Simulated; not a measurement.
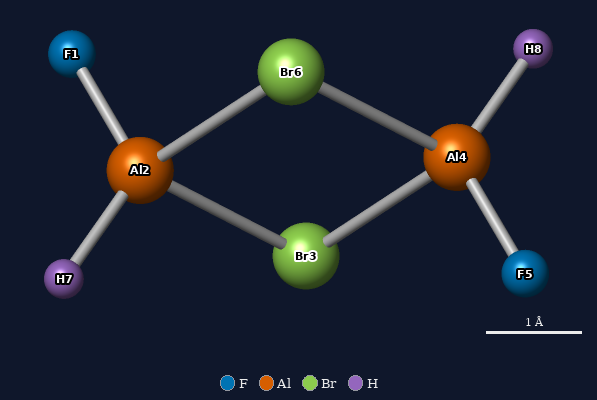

*The structure as given in the input (ball-and-stick view, seen at a tilt; atoms are numbered from 1 in the order of the input). Sticks mark near contacts.*

# Al₂H₂Br₂F₂: molecular dynamics (part 1 of 3)

The run: molecular dynamics of Al₂H₂Br₂F₂. Method and program: RKS revPBE-d4/def2-SVP.

The geometry comes from this level: PBE0-D4/def2-TZVP. Figures and captions count atoms from 1; the log counts them from 0 in places.

## Input file
```yaml
crystal:
  periodic: [false, false, false]
  atoms:
    - {symbol: F, position_ang: [1.849958, -0.748403, 1.951933]}
    - {symbol: Al, position_ang: [1.542332, -0.533409, 0.349521]}
    - {symbol: Br, position_ang: [-0.556609, -1.688486, -0.120403]}
    - {symbol: Al, position_ang: [-1.542347, 0.533367, -0.349547]}
    - {symbol: F, position_ang: [-1.851262, 0.748778, -1.951651]}
    - {symbol: Br, position_ang: [0.556946, 1.688449, 0.119347]}
    - {symbol: H, position_ang: [2.601785, -0.802947, -0.766317]}
    - {symbol: H, position_ang: [-2.600803, 0.802652, 0.767117]}
basis:
  gaussian: {orbitals: def2-SVP}
hamiltonian: {xc: {name: revPBE}, dispersion: d4}
md: {timestep: 0.5 fs, n_steps: 50, ensemble: nvt_langevin, temperature: 300, initial_velocities: maxwell_boltzmann, friction: 0.01, seed: 413}
```

Run on 4 threads of Intel Xeon, 15 GiB of memory available, shared host.

Launched with:
```bash
dft run in.yaml --threads 4 --pin off --events-out ev --progress --plain --max-ram 11315MiB
```

## Log
```
Functional definition: revPBE
  name "revPBE"
  cite "Zhang & Yang, Phys. Rev. Lett. 80, 890 (1998) doi:10.1103/PhysRevLett.80.890"
  cite "Perdew, Burke & Ernzerhof, Phys. Rev. Lett. 77, 3865 (1996) doi:10.1103/PhysRevLett.77.3865"
  parameter kappa = 1.245
  parameter beta = 0.06672455060314922
  exchange = pbe_x(kappa = kappa, mu = beta*pi^2/3)
  correlation = pbe_c(beta = beta)
1488 factors; their error is unknown
mean field evaluation 1: about -158713.6416 eV, gradient 5.4e1 eV
mean field evaluation 2: about -158685.0608 eV, gradient 1.4e2 eV
mean field evaluation 4: about -158718.6251 eV, gradient 3.0e0 eV
mean field evaluation 8: about -158718.5092 eV, gradient 1.1e-1 eV
mean field evaluation 16: about -158718.5093 eV, gradient 2.3e-5 eV
mean field -158718.50925048 eV, -5832.7976316856 hartree, gradient 2.3e-5 eV, S^2 0.000000; 0 other end points of the search recorded, 0 dependent functions left out
the calculation of the forces begins
reference -158718.50931168 eV, -5832.7976339347 hartree; 58, 58 occupied and 80, 80 virtual orbitals, 1488 factors
md step     0: t =     0.00 fs  T =   262.5 K  F+E_penalty+E_count = -158719.14052773 eV  E_kin = 0.271446 eV  (26 SCF iters)
these checks for a lower state are left out or cut short: starts, cluster_reference, orbital_swaps, neighbouring_geometries, increment
1488 factors; their error is unknown
mean field -158718.51696187 eV, -5832.7979150740 hartree, gradient 1.9e-5 eV, S^2 0.000000; 0 other end points of the search recorded, 0 dependent functions left out
the calculation of the forces begins
reference -158718.51702309 eV, -5832.7979173235 hartree; 58, 58 occupied and 80, 80 virtual orbitals, 1488 factors
md step     1: t =     0.50 fs  T =   277.8 K  F+E_penalty+E_count = -158719.14764785 eV  E_kin = 0.287265 eV  (29 SCF iters, 3 dispersion substeps)
[... from here on the SCF iterations and repeated set-up lines of each step are left out, up to the last step ...]
md step     2: t =     1.00 fs  T =   281.1 K  F+E_penalty+E_count = -158719.15037136 eV  E_kin = 0.290687 eV  (29 SCF iters, 3 dispersion substeps)
md step     3: t =     1.50 fs  T =   268.5 K  F+E_penalty+E_count = -158719.14878676 eV  E_kin = 0.277627 eV  (29 SCF iters, 3 dispersion substeps)
md step     4: t =     2.00 fs  T =   280.8 K  F+E_penalty+E_count = -158719.14373450 eV  E_kin = 0.290382 eV  (29 SCF iters, 3 dispersion substeps)
md step     5: t =     2.50 fs  T =   294.2 K  F+E_penalty+E_count = -158719.13576365 eV  E_kin = 0.304236 eV  (29 SCF iters, 3 dispersion substeps)
md step     6: t =     3.00 fs  T =   278.1 K  F+E_penalty+E_count = -158719.12614322 eV  E_kin = 0.287558 eV  (29 SCF iters, 3 dispersion substeps)
md step     7: t =     3.50 fs  T =   272.1 K  F+E_penalty+E_count = -158719.11711245 eV  E_kin = 0.281407 eV  (30 SCF iters, 3 dispersion substeps)
md step     8: t =     4.00 fs  T =   281.6 K  F+E_penalty+E_count = -158719.10985539 eV  E_kin = 0.291198 eV  (30 SCF iters, 3 dispersion substeps)
md step     9: t =     4.50 fs  T =   255.0 K  F+E_penalty+E_count = -158719.10467955 eV  E_kin = 0.263678 eV  (30 SCF iters, 3 dispersion substeps)
md step    10: t =     5.00 fs  T =   264.5 K  F+E_penalty+E_count = -158719.10227703 eV  E_kin = 0.273491 eV  (31 SCF iters, 3 dispersion substeps)
md step    11: t =     5.50 fs  T =   250.0 K  F+E_penalty+E_count = -158719.10248417 eV  E_kin = 0.258549 eV  (31 SCF iters, 3 dispersion substeps)
md step    12: t =     6.00 fs  T =   230.8 K  F+E_penalty+E_count = -158719.10457715 eV  E_kin = 0.238621 eV  (31 SCF iters, 3 dispersion substeps)
md step    13: t =     6.50 fs  T =   249.7 K  F+E_penalty+E_count = -158719.10895371 eV  E_kin = 0.258214 eV  (30 SCF iters, 3 dispersion substeps)
md step    14: t =     7.00 fs  T =   246.3 K  F+E_penalty+E_count = -158719.11455772 eV  E_kin = 0.254705 eV  (29 SCF iters, 3 dispersion substeps)
md step    15: t =     7.50 fs  T =   259.9 K  F+E_penalty+E_count = -158719.11975880 eV  E_kin = 0.268765 eV  (29 SCF iters, 3 dispersion substeps)
md step    16: t =     8.00 fs  T =   255.8 K  F+E_penalty+E_count = -158719.12279760 eV  E_kin = 0.264467 eV  (29 SCF iters, 3 dispersion substeps)
md step    17: t =     8.50 fs  T =   248.4 K  F+E_penalty+E_count = -158719.12301788 eV  E_kin = 0.256869 eV  (28 SCF iters, 3 dispersion substeps)
md step    18: t =     9.00 fs  T =   246.5 K  F+E_penalty+E_count = -158719.12089181 eV  E_kin = 0.254929 eV  (29 SCF iters, 3 dispersion substeps)
md step    19: t =     9.50 fs  T =   237.9 K  F+E_penalty+E_count = -158719.11506308 eV  E_kin = 0.246019 eV  (30 SCF iters, 3 dispersion substeps)
md step    20: t =    10.00 fs  T =   232.9 K  F+E_penalty+E_count = -158719.10509957 eV  E_kin = 0.240791 eV  (30 SCF iters, 3 dispersion substeps)
md step    21: t =    10.50 fs  T =   209.3 K  F+E_penalty+E_count = -158719.09186312 eV  E_kin = 0.216419 eV  (30 SCF iters, 3 dispersion substeps)
md step    22: t =    11.00 fs  T =   197.8 K  F+E_penalty+E_count = -158719.07568738 eV  E_kin = 0.204546 eV  (30 SCF iters, 3 dispersion substeps)
md step    23: t =    11.50 fs  T =   196.3 K  F+E_penalty+E_count = -158719.05707108 eV  E_kin = 0.203026 eV  (30 SCF iters, 3 dispersion substeps)
md step    24: t =    12.00 fs  T =   173.6 K  F+E_penalty+E_count = -158719.03817299 eV  E_kin = 0.179510 eV  (31 SCF iters, 3 dispersion substeps)
md step    25: t =    12.50 fs  T =   144.3 K  F+E_penalty+E_count = -158719.02191189 eV  E_kin = 0.149236 eV  (31 SCF iters, 3 dispersion substeps)
md step    26: t =    13.00 fs  T =   130.9 K  F+E_penalty+E_count = -158719.01149651 eV  E_kin = 0.135384 eV  (31 SCF iters, 3 dispersion substeps)
md step    27: t =    13.50 fs  T =   130.0 K  F+E_penalty+E_count = -158719.00729480 eV  E_kin = 0.134431 eV  (23 SCF iters, 3 dispersion substeps)
md step    28: t =    14.00 fs  T =   125.2 K  F+E_penalty+E_count = -158719.00729039 eV  E_kin = 0.129454 eV  (23 SCF iters, 3 dispersion substeps)
md step    29: t =    14.50 fs  T =   124.1 K  F+E_penalty+E_count = -158719.01175965 eV  E_kin = 0.128302 eV  (23 SCF iters, 3 dispersion substeps)
md step    30: t =    15.00 fs  T =   125.5 K  F+E_penalty+E_count = -158719.01976273 eV  E_kin = 0.129823 eV  (30 SCF iters, 3 dispersion substeps)
md step    31: t =    15.50 fs  T =   130.3 K  F+E_penalty+E_count = -158719.03014703 eV  E_kin = 0.134761 eV  (30 SCF iters, 3 dispersion substeps)
md step    32: t =    16.00 fs  T =   147.6 K  F+E_penalty+E_count = -158719.04144470 eV  E_kin = 0.152604 eV  (30 SCF iters, 3 dispersion substeps)
md step    33: t =    16.50 fs  T =   158.7 K  F+E_penalty+E_count = -158719.05098858 eV  E_kin = 0.164081 eV  (30 SCF iters, 3 dispersion substeps)
md step    34: t =    17.00 fs  T =   171.8 K  F+E_penalty+E_count = -158719.05641436 eV  E_kin = 0.177655 eV  (30 SCF iters, 3 dispersion substeps)
md step    35: t =    17.50 fs  T =   171.1 K  F+E_penalty+E_count = -158719.05685934 eV  E_kin = 0.176886 eV  (30 SCF iters, 3 dispersion substeps)
md step    36: t =    18.00 fs  T =   180.0 K  F+E_penalty+E_count = -158719.05272658 eV  E_kin = 0.186166 eV  (30 SCF iters, 3 dispersion substeps)
md step    37: t =    18.50 fs  T =   185.0 K  F+E_penalty+E_count = -158719.04497192 eV  E_kin = 0.191278 eV  (28 SCF iters, 3 dispersion substeps)
md step    38: t =    19.00 fs  T =   166.3 K  F+E_penalty+E_count = -158719.03480730 eV  E_kin = 0.172016 eV  (30 SCF iters, 3 dispersion substeps)
md step    39: t =    19.50 fs  T =   157.7 K  F+E_penalty+E_count = -158719.02337665 eV  E_kin = 0.163041 eV  (30 SCF iters, 3 dispersion substeps)
md step    40: t =    20.00 fs  T =   142.2 K  F+E_penalty+E_count = -158719.01211583 eV  E_kin = 0.147017 eV  (30 SCF iters, 3 dispersion substeps)
md step    41: t =    20.50 fs  T =   129.9 K  F+E_penalty+E_count = -158719.00219854 eV  E_kin = 0.134334 eV  (30 SCF iters, 3 dispersion substeps)
md step    42: t =    21.00 fs  T =   130.2 K  F+E_penalty+E_count = -158718.99438530 eV  E_kin = 0.134665 eV  (30 SCF iters, 3 dispersion substeps)
md step    43: t =    21.50 fs  T =   127.8 K  F+E_penalty+E_count = -158718.98990374 eV  E_kin = 0.132150 eV  (31 SCF iters, 3 dispersion substeps)
md step    44: t =    22.00 fs  T =   117.2 K  F+E_penalty+E_count = -158718.99010175 eV  E_kin = 0.121143 eV  (31 SCF iters, 3 dispersion substeps)
md step    45: t =    22.50 fs  T =   125.2 K  F+E_penalty+E_count = -158718.99603429 eV  E_kin = 0.129490 eV  (31 SCF iters, 3 dispersion substeps)
md step    46: t =    23.00 fs  T =   134.2 K  F+E_penalty+E_count = -158719.00604968 eV  E_kin = 0.138819 eV  (31 SCF iters, 3 dispersion substeps)
md step    47: t =    23.50 fs  T =   142.7 K  F+E_penalty+E_count = -158719.01818902 eV  E_kin = 0.147530 eV  (31 SCF iters, 3 dispersion substeps)
md step    48: t =    24.00 fs  T =   145.6 K  F+E_penalty+E_count = -158719.03134824 eV  E_kin = 0.150578 eV  (30 SCF iters, 3 dispersion substeps)
md step    49: t =    24.50 fs  T =   170.2 K  F+E_penalty+E_count = -158719.04441910 eV  E_kin = 0.175958 eV  (30 SCF iters, 3 dispersion substeps)
these checks for a lower state are left out or cut short: starts, cluster_reference, orbital_swaps, neighbouring_geometries, increment
1488 factors; their error is unknown
mean field -158718.42897736 eV, -5832.7946817029 hartree, gradient 2.0e-5 eV, S^2 0.000000; 0 other end points of the search recorded, 0 dependent functions left out
the calculation of the forces begins
reference -158718.42903815 eV, -5832.7946839369 hartree; 58, 58 occupied and 80, 80 virtual orbitals, 1488 factors
1488 factors; their error is unknown
mean field evaluation 416: about -158718.4290 eV, gradient 2.2e-2 eV
mean field -158718.42897736 eV, -5832.7946817029 hartree, gradient 1.9e-5 eV, S^2 0.000000; 1 other end points of the search recorded, 0 dependent functions left out
the calculation of the forces begins
reference -158718.42903815 eV, -5832.7946839369 hartree; 58, 58 occupied and 80, 80 virtual orbitals, 1488 factors
md step    50: t =    25.00 fs  T =   182.8 K  F+E_penalty+E_count = -158719.05634728 eV  E_kin = 0.189066 eV  (28 SCF iters, 3 dispersion substeps)
```

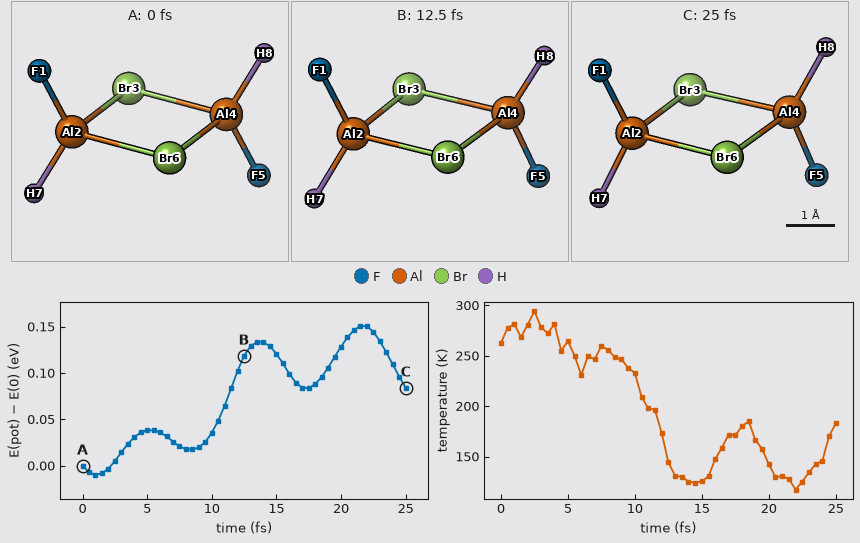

*Frames of the molecular dynamics (ball-and-stick, seen at a tilt) above the curves, on which the letters mark them.*

The trajectory kept here has 51 frames over 25 fs. The temperature starts at 262 K, ranges from 117 to 294 K and averages 146 K over the second half. The potential energy ends 0.084 eV above its first value. After an unweighted best fit of the last frame on the first, the root-mean-square displacement is 0.09 Å.

```
Total energy: -158719.05640807 eV, -5832.8177393562 hartree
Atom 0 at     1.888774    -0.678868     1.971271 Å, force     0.032991    -0.091439    -0.330844 eV/Å
Atom 1 at     1.557230    -0.489564     0.320078 Å, force    -0.029573    -0.604738     0.368205 eV/Å
Atom 2 at    -0.583274    -1.694913    -0.145736 Å, force     0.108917    -0.005945     0.167412 eV/Å
Atom 3 at    -1.626186     0.563633    -0.270338 Å, force    -0.170553    -0.333687    -0.042940 eV/Å
Atom 4 at    -1.900097     0.636598    -1.946856 Å, force    -0.136865     0.231780     0.532409 eV/Å
Atom 5 at     0.557276     1.641369     0.121893 Å, force    -0.365861     1.046735    -0.028341 eV/Å
Atom 6 at     2.564575    -0.625922    -0.868171 Å, force     0.223525    -0.201248    -0.041285 eV/Å
Atom 7 at    -2.646860     0.842917     0.969222 Å, force     0.337419    -0.041458    -0.624615 eV/Å
Dipole moment:    -0.064917     0.102022     0.007797 e Å
```

## Trajectory as extended XYZ (Å, eV, eV/Å), 51 frames, from step=0 to step=50
```
8
Properties=species:S:1:pos:R:3:forces:R:3 step=0 time_fs=0.0 energy=-158719.14053 temperature=262.5
F     1.8500   -0.7484    1.9519    0.2410  -0.1611   1.1465
Al    1.5423   -0.5334    0.3495   -0.0796   0.0917  -0.9168
Br   -0.5566   -1.6885   -0.1204   -0.1150  -0.3509  -0.0251
Al   -1.5423    0.5334   -0.3495    0.0821  -0.0919   0.9159
F    -1.8513    0.7488   -1.9517   -0.2416   0.1612  -1.1463
Br    0.5569    1.6884    0.1193    0.1144   0.3507   0.0244
H     2.6018   -0.8029   -0.7663    0.1598  -0.0427  -0.1487
H    -2.6008    0.8027    0.7671   -0.1611   0.0429   0.1501
8
Properties=species:S:1:pos:R:3:forces:R:3 step=1 time_fs=0.5 energy=-158719.14765 temperature=277.8
F     1.8514   -0.7464    1.9529    0.2127  -0.1432   1.0034
Al    1.5419   -0.5313    0.3462   -0.0881   0.0653  -0.7134
Br   -0.5564   -1.6885   -0.1203   -0.1194  -0.3422  -0.0245
Al   -1.5428    0.5343   -0.3478   -0.0883  -0.0518   1.0072
F    -1.8533    0.7463   -1.9524   -0.2287   0.1528  -1.0671
Br    0.5572    1.6874    0.1196    0.1039   0.3756   0.0202
H     2.6006   -0.7983   -0.7638    0.2070  -0.0571  -0.2042
H    -2.6121    0.8095    0.7806    0.0009   0.0005  -0.0216
8
Properties=species:S:1:pos:R:3:forces:R:3 step=2 time_fs=1.0 energy=-158719.15037 temperature=281.1
F     1.8530   -0.7446    1.9540    0.1816  -0.1231   0.8439
Al    1.5414   -0.5291    0.3426   -0.0855   0.0334  -0.5033
Br   -0.5562   -1.6886   -0.1203   -0.1237  -0.3326  -0.0239
Al   -1.5434    0.5353   -0.3461   -0.2487  -0.0151   1.0884
F    -1.8552    0.7442   -1.9532   -0.2158   0.1449  -0.9897
Br    0.5574    1.6863    0.1199    0.0934   0.4013   0.0163
H     2.6001   -0.7939   -0.7623    0.2456  -0.0688  -0.2501
H    -2.6241    0.8163    0.7937    0.1531  -0.0400  -0.1817
8
Properties=species:S:1:pos:R:3:forces:R:3 step=3 time_fs=1.5 energy=-158719.14879 temperature=268.5
F     1.8544   -0.7430    1.9554    0.1504  -0.1030   0.6850
Al    1.5410   -0.5270    0.3390   -0.0771  -0.0009  -0.3020
Br   -0.5561   -1.6887   -0.1205   -0.1279  -0.3213  -0.0230
Al   -1.5441    0.5365   -0.3444   -0.3926   0.0169   1.1552
F    -1.8570    0.7421   -1.9540   -0.2032   0.1376  -0.9141
Br    0.5576    1.6852    0.1202    0.0839   0.4269   0.0124
H     2.6002   -0.7901   -0.7613    0.2769  -0.0783  -0.2878
H    -2.6356    0.8237    0.8063    0.2897  -0.0779  -0.3257
8
Properties=species:S:1:pos:R:3:forces:R:3 step=4 time_fs=2.0 energy=-158719.14373 temperature=280.8
F     1.8558   -0.7412    1.9568    0.1214  -0.0848   0.5376
Al    1.5407   -0.5250    0.3356   -0.0636  -0.0349  -0.1216
Br   -0.5560   -1.6887   -0.1208   -0.1319  -0.3093  -0.0220
Al   -1.5451    0.5379   -0.3427   -0.5194   0.0454   1.2010
F    -1.8589    0.7399   -1.9550   -0.1902   0.1300  -0.8325
Br    0.5577    1.6841    0.1206    0.0737   0.4522   0.0084
H     2.6012   -0.7861   -0.7604    0.2998  -0.0860  -0.3164
H    -2.6463    0.8314    0.8188    0.4103  -0.1126  -0.4545
```

Run time: the run behind this (8 atoms in its input) took 45 s of wall time on 4 threads of Intel Xeon 6975P-C. The machine was shared with other jobs. The program was a development build.
